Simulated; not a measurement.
# How the atoms sit in FeAgO₂

FeAgO₂, trigonal, space group R3̄m (No. 166), with a = 2.783 Å and c = 18.614 Å. Cell and atoms were relaxed with LDA.

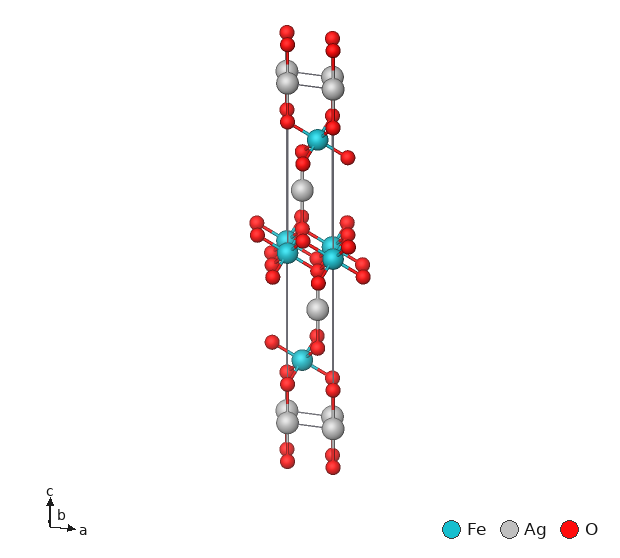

Thin lines mark the conventional cell. Atoms beyond the cell are drawn where they complete the neighbours of those inside.

## Read from the plot

1. How many O atoms surround each Fe, and how are they arranged?
2. By how many O atoms is Ag surrounded, and in which shape?
3. And seen from O: to which atoms is it bound?

## Answers

1. Six O, at the corners of an octahedron, 1.88 Å away.
2. Two O, in a straight line, 2.12 Å away.
3. To one Ag and three Fe.

Cost of the run (cell relaxation, LDA, spin-polarised, FeAgO2, 4 atoms, k-mesh 9×9×9, cutoff 420 eV): 3.4 min of wall time on 4 threads of Arm Neoverse N1, shared host.
